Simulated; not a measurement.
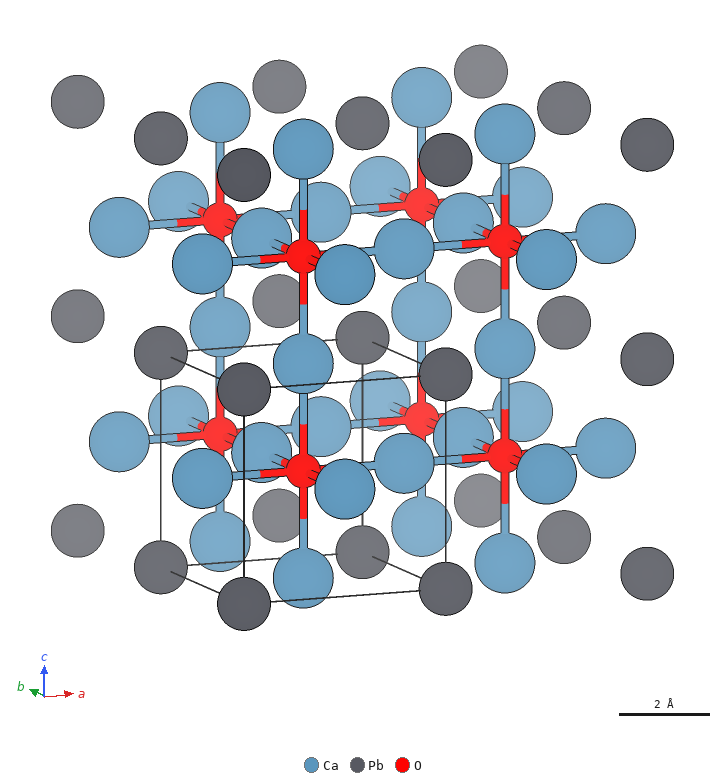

*The structure (ball-and-stick view of the cell of the calculation, repeated 2 × 2 × 2, seen slightly off an axis).*

Ca3PbO (charge +0.1): single-point calculation

System: Ca3PbO (5 atoms in the cell, total charge +0.1).
Method: DFT LDA, scalar-relativistic, plane waves, PAW, no spin polarisation.

The structure derives from an entry of the Crystallography Open Database.

### The input
```yaml
crystal:
  lattice:
    - [4.847, 0.0, 0.0]
    - [0.0, 4.847, 0.0]
    - [0.0, 0.0, 4.847]
  atoms:
    - { symbol: Ca, position: [0.0, 0.5, 0.5] }
    - { symbol: Ca, position: [0.5, 0.0, 0.5] }
    - { symbol: Ca, position: [0.5, 0.5, 0.0] }
    - { symbol: Pb, position: [0.0, 0.0, 0.0] }
    - { symbol: O, position: [0.5, 0.5, 0.5] }
total_charge: 0.1
basis:
  ecutwfc: 420
  fft_grid_basis: typed
kpoints:
  mp_grid: { grid: [6, 6, 6] }
hamiltonian:
  xc: lda
scf:
  occupations: { method: gaussian, width: 0.05 }
output:
  forces: true
  stress: true
  eigenvalues: true
  bader: true
  write_density: true
  volumetric_format: npy
```

Command:
```bash
dft run input.yaml --threads 2 --pin off --max-ram 4096MiB --backend cpu --events-out ev --progress --plain --runs-dir out
```

### What the program printed
```
Engine: dft, x86_64-unknown-linux-gnu
Pseudopotentials: kind: paw
Pseudopotential: Ca, paw, valence charge 10, recommended cutoff 420 eV (normal), Ca.paw
Pseudopotential: Pb, paw, valence charge 14, recommended cutoff 420 eV (normal), Pb.paw
Pseudopotential: O, paw, valence charge 6, recommended cutoff 420 eV (normal), O.paw
Functional definition: SPW92
  exchange = slater_x
  correlation = pw_c
Crystal: 5 atoms, lattice volume = 113.873 Å³
Basis set: ecut = 420 eV, 2205 PW (Γ)
Bands: 30, of which v1, the nominal top of the filled ones, is band 25 counted from 1 (24 counted from 0)
Symmetry: 48 space group operations
Space group: Pm-3m (ITA 221), of the structure as read, at distance tolerance 4.8e-5 Å
k-points: 20 of 216
Non-local potential: Ca, projectors of the file, l = 0: 3, l = 1: 2, l = 2: 2
Non-local potential: Pb, projectors of the file, l = 0: 2, l = 1: 2, l = 2: 2, l = 3: 2
Non-local potential: O, projectors of the file, l = 0: 2, l = 1: 2, l = 2: 1
PAW form: soft (Blöchl's): semilocal exchange-correlation on the pseudo side does not see the compensation charge
PAW frozen core: Ca, regenerated for the run's functional, and the local potential with it (the file was generated under x = pbe(κ = 0.804, μ = 0.2195149727645171), c = pbe(β = 0.06672455060314922))
PAW frozen core: Pb, regenerated for the run's functional, and the local potential with it (the file was generated under x = pbe(κ = 0.804, μ = 0.2195149727645171), c = pbe(β = 0.06672455060314922))
PAW frozen core: O, regenerated for the run's functional, and the local potential with it (the file was generated under x = pbe(κ = 0.804, μ = 0.2195149727645171), c = pbe(β = 0.06672455060314922))
PAW one-centre angular grid: Ca, 110 points (default); XC on 64 Gauss nodes
PAW one-centre angular grid: Pb, 590 points (default); XC on 64 Gauss nodes
PAW one-centre angular grid: O, 110 points (default); XC on 64 Gauss nodes
Initial density: superposition of atomic densities (neutral atoms scaled as one to the charged cell's electrons: chi_scale 0, normalization atom), corrected by the library's trained network
Initial wavefunctions: pseudopotential atomic-orbital guess
Functional: x = slater, c = lda
SCF iter   1: F=—  HF=-17482.344980 eV  |F-HF|=—  |Δ(HF+E_count)|=         —  Δρ=5.71e-3  dr2=2.70e-2  ethr=1.77e-3  ⟨swp⟩=9.6  Hψ=3131  notcnv=0
preconditioner: auto → Resta (q_TF=auto, 2.378 Å⁻¹)  ε∞=2.9  [insulator: Δε(μ)=0.197 eV  Ē_g=16.585 eV  σ=0.050 eV  W_gap=0.65  n_scr=26 (ndim 8)  ℏωp=23.1 eV  f_vac=0.000  D(μ)=1.16/eV (n_scr^D=6)  ε∞_Penn≈2.9]
SCF iter   2: F=—  HF=-17482.341751 eV  |F-HF|=—  |Δ(HF+E_count)|=   3.23e-3  Δρ=2.98e-3  dr2=5.29e-3  ethr=5.42e-5  ⟨swp⟩=2.0  Hψ=1082  notcnv=0  defer=10
SCF iter   3: F=—  HF=-17482.341303 eV  |F-HF|=—  |Δ(HF+E_count)|=   4.48e-4  Δρ=1.57e-3  dr2=1.70e-3  ethr=1.06e-5  ⟨swp⟩=2.0  Hψ=805  notcnv=0
automatic band count: iteration 3 solves 29 bands in place of 30: the levels show a gap, and the empty bands left out lie too high to hold charge; the band table lists the bands solved (type scf.n_extra_bands for more)
SCF iter   4: F=—  HF=-17482.341245 eV  |F-HF|=—  |Δ(HF+E_count)|=   5.78e-5  Δρ=5.27e-4  dr2=2.22e-4  ethr=3.41e-6  ⟨swp⟩=2.0  Hψ=822  notcnv=0
SCF iter   5: F=—  HF=-17482.341204 eV  |F-HF|=—  |Δ(HF+E_count)|=   4.08e-5  Δρ=1.30e-4  dr2=2.27e-5  ethr=4.44e-7  ⟨swp⟩=2.0  Hψ=724  notcnv=0
SCF iter   6: F=—  HF=-17482.341202 eV  |F-HF|=—  |Δ(HF+E_count)|=   1.73e-6  Δρ=1.75e-5  dr2=4.39e-7  ethr=4.54e-8  ⟨swp⟩=2.0  Hψ=815  notcnv=0
SCF iter   7: F=-17482.341202 eV  HF=-17482.341202 eV  |F-HF|=4.47e-8  |Δ(HF+E_count)|=   2.90e-9  Δρ=6.59e-6  dr2=5.77e-8  ethr=2.00e-10  ⟨swp⟩=6.7  Hψ=2530  notcnv=0
SCF 1 converged in 7 iterations: F = -17482.341202 eV  dr2 = 5.77e-8
  greatest PAW one-centre occupation: 0.996 electrons in one spin orbital (limit 2), on the Ca atom at site 0 (counted from 0), in its partial waves of l = 0
SCF converged after 7 iterations
Free energy (F): -17482.341202 eV
Harris-Foulkes:  -17482.341202 eV  (|F-HF|=4.47e-8)
Internal energy: -17482.339747 eV  (E = F + TS)
E sigma→0 (E₀):  -17482.340475 eV
Entropy (-TS):   -0.001455 eV (-0.291 meV/atom)
Fermi energy:    9.085240 eV
--- Per-component energies (eV) ---
  E_band       = -430.618818
  E_kinetic    = 1300.993401
  E_local      = -3477.093898  (includes V_loc(G=0)·N_el)
  E_nonlocal   = 603.770246
  E_hartree    = 1229.164225
  E_xc         = -698.094288
  E_vxc        = -738.173341  (∫ρ·V_xc dr)
  E_paw        = -12702.359233  (= ΣΔE_a)
  E_vpaw       = -578.452241  (= ΣTr[D̂ρ^β])
  E_aug_tail   = 0.002497  (compensation charges beyond the density's cutoff)
  E_ewald      = -3739.591403
  E_core_change = 0.868705  (= ΣΔE_core)
  E_smearing   = -0.001455  (= −TS)
  E_closure    = -0.000000  (closes the sum)
  E_deformation_potential = 1.656757  (in the stress; not in F)
  Σ components = -17482.341202   (vs F -17482.341202, Δ=0.00e0)
--- Forces (eV/Å), atoms counted from 1 ---
  atom   1  Ca     0.00000000     0.00000000     0.00000000
  atom   2  Ca     0.00000000    -0.00000000     0.00000000
  atom   3  Ca     0.00000000     0.00000000     0.00000000
  atom   4  Pb     0.00000000     0.00000000     0.00000000
  atom   5  O      0.00000000    -0.00000000     0.00000000
  max |Σ_I F_I| component: 6.43e-29 eV/Å
--- Stress (GPa, compression-positive) ---
       -3.354139       0.000000       0.000000
        0.000000      -3.354139       0.000000
        0.000000       0.000000      -3.354139
  P = ⅓ Tr σ = -3.3541 GPa (-33.541 kbar)
--- Band table (eV; the first three rows and the last of 20) ---
  k-point 0: bands = ["-31.6299", "-31.5435", "-31.5435", "-13.0874", "-13.0874", "-13.0874", "-12.8446", "-12.8446", "-12.8446", "-12.7099", "-12.7099", "-12.7099", "-9.1106", "-6.7399", "-6.7399", "-6.7399", "-6.7328", "-6.7328", "0.5690", "5.2443", "5.2443", "5.2443", "9.4176", "9.4176", "9.5400", "9.5400", "9.5400", "10.0943", "10.0943"]
  k-point 1: bands = ["-31.6247", "-31.5485", "-31.5434", "-13.0838", "-13.0732", "-13.0732", "-12.8498", "-12.8498", "-12.8472", "-12.7614", "-12.7199", "-12.7199", "-9.0218", "-6.7397", "-6.7377", "-6.7377", "-6.7308", "-6.7289", "0.6659", "5.0174", "5.2185", "5.2185", "7.9482", "9.0989", "9.0989", "9.6151", "10.0505", "10.1681", "10.7112"]
  k-point 2: bands = ["-31.6114", "-31.5613", "-31.5433", "-13.0683", "-13.0393", "-13.0393", "-12.8678", "-12.8660", "-12.8660", "-12.8523", "-12.7398", "-12.7398", "-8.8469", "-6.7394", "-6.7333", "-6.7333", "-6.7268", "-6.7211", "0.8803", "4.6148", "5.1677", "5.1677", "6.6604", "8.6926", "8.6926", "10.1272", "10.3448", "10.6749", "11.6192"]
  k-point 19: bands = ["-31.5710", "-31.5710", "-31.5710", "-13.6308", "-13.0440", "-13.0440", "-13.0440", "-12.7266", "-12.7266", "-12.7266", "-12.6891", "-12.6891", "-8.1978", "-6.7451", "-6.7451", "-6.7451", "-6.7102", "-6.7102", "1.2737", "4.0705", "4.0705", "4.0705", "7.8211", "7.8211", "7.8211", "10.3968", "10.3968", "10.3968", "11.8782"]
--- Bader charges: 5 sites ---
  site symbol  charge [e]  shift [e]
     0     Ca      1.2562     0.0002
     1     Ca      1.2562     0.0002
     2     Ca      1.2562     0.0002
     3     Pb     -2.1566     0.0000
     4      O     -1.5121     0.0005
  estimated error of the sums over rays = 5.7e-4 e
```

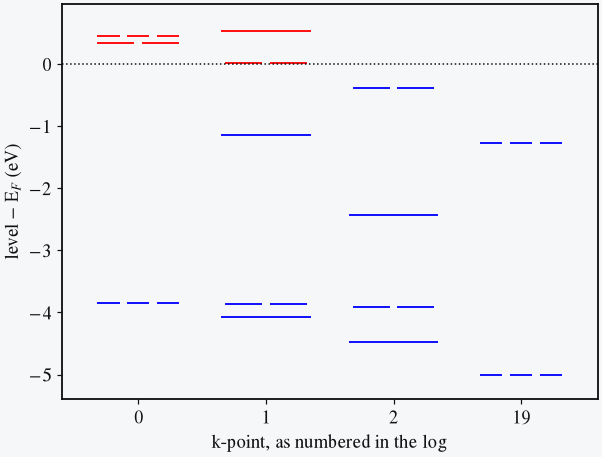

*Kohn–Sham levels near the Fermi level (dotted) at the few k-points that the log prints; levels within 0.02 eV of each other stand side by side.*

The system is metallic on the full mesh.

### Key numbers

```csv
quantity,value
outcome,converged
space group (tolerance 0.01 Å),Pm-3m (221)
electrons treated,49.900
free energy,−17482.3412 eV
Fermi energy,9.085 eV
gap on the k-point mesh,none (metallic)
pressure,−3.35 GPa
largest force (length of the vector),under 0.001 eV/Å
hardware,"2 threads of AMD EPYC (Zen 3), 189 GiB of memory available, shared host"
wall time,59 s (CPU time 80 s)
peak memory,0.41 GiB
```

Spin–orbit coupling is left out, which matters for Pb.
